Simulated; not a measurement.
# Ga₂O₃: holes along c and perpendicular to it

Ga₂O₃ in the trigonal space group R3̄c; a = 4.997 Å and c = 13.451 Å. The plot compares the c axis with directions perpendicular to it, at 300 K. Bands from the unnamed code (r²SCAN, 12 × 12 × 12 k-points) were interpolated to a fine mesh. The curves assume rigid bands and one relaxation time τ for all carriers.

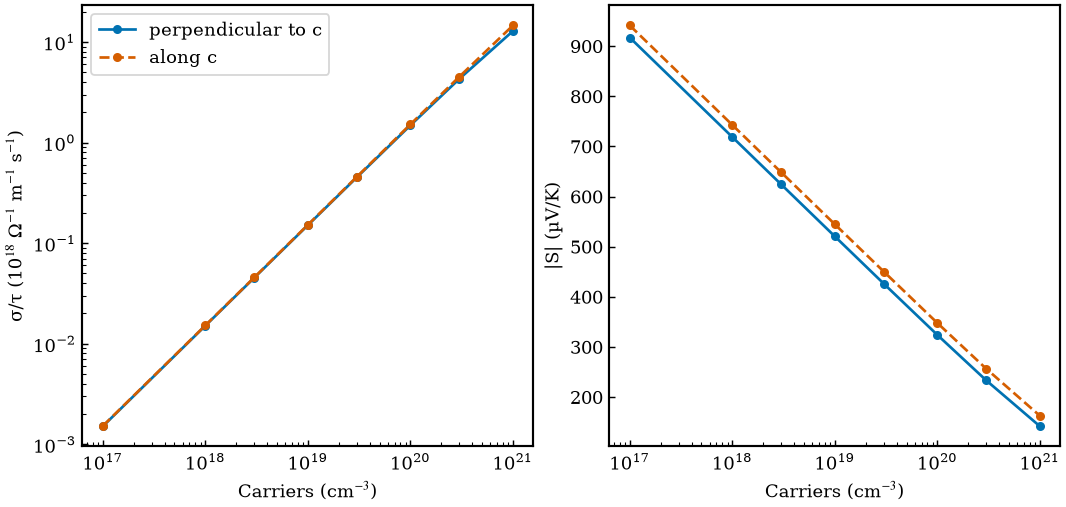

At 10²⁰ holes per cm³ σ/τ is nearly the same in both directions, while |S| differs by 24 µV/K (324 perpendicular to c, 348 along it). The ratio is that of σ/τ; a relaxation time that depends on direction would change it.

Unless a measurement is named, the values are calculated.

Wall times in the study that this comes from, which may hold more runs than are used here (unnamed code, r2SCAN, Ga2O3, 10 atoms, k-mesh 6×6×6, cutoff 500 eV), all on 4 threads of AMD EPYC (Zen 3), shared host:

| run | dense mesh | runs | wall time |
| --- | --- | --- | --- |
| SCF | – | 1 | 20 s |
| SCF, dense-mesh levels and bands, from a saved state | 12×12×12 | 1 | 59 s |
| SCF and states at listed k-points, from a saved state | – | 2 | 16 to 45 s each |

Each time is that of one step. Some steps read the files of earlier runs, which need not all be listed here.
